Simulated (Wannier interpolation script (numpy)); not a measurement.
# Where the Berry curvature of Ni sits

Nickel (Ni) (space group Fm3̄m, No. 225), a = 3.524 Å. The curvature comes from a PBE run with spin–orbit coupling in the unnamed code, interpolated by Wannier functions on 7 × 7 × 7 k-points. The map shows the x component of the Berry curvature of the filled states on the plane through Γ at right angles to [0 1 1], over one repeat of the reciprocal lattice. x, y and z run along the cube edges. The majority spins point along [1 1 0]; turning them round would reverse the colours.

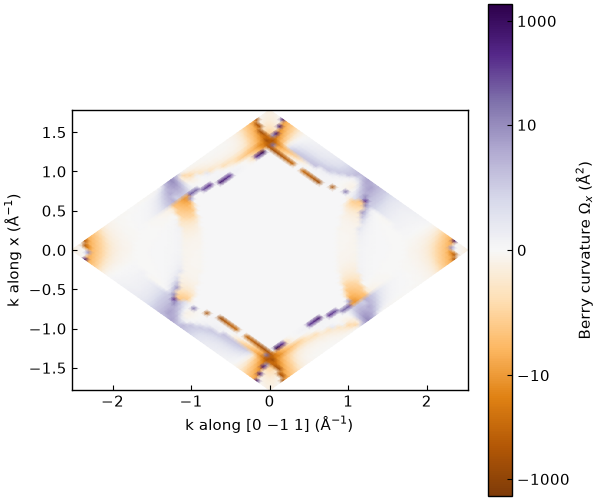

The curvature is very uneven: 0.6 % of the points hold half of its total size. Sampled on 61 × 61 points, the values run from −525 to 2110 Å², and the colour scale is logarithmic away from zero. The points lie 0.051 Å⁻¹ apart; finer structure doesn't show, so thin lines can break up into dashes, and the extremes depend on the spacing. Large values arise where a filled and an empty band nearly touch. Sums over the zone, such as the Hall conductivity, therefore need dense meshes.

Values given without a source come from calculations.

Cost of the run (Wannier interpolation script, sums over meshes up to 126×126×126, PBE, spin-orbit, Ni, 1 atom, k-mesh 7×7×7, cutoff 1070 eV): 3.1 min of wall time on 4 threads of Arm Neoverse N1, shared host. The earlier runs whose files it reads are not counted.
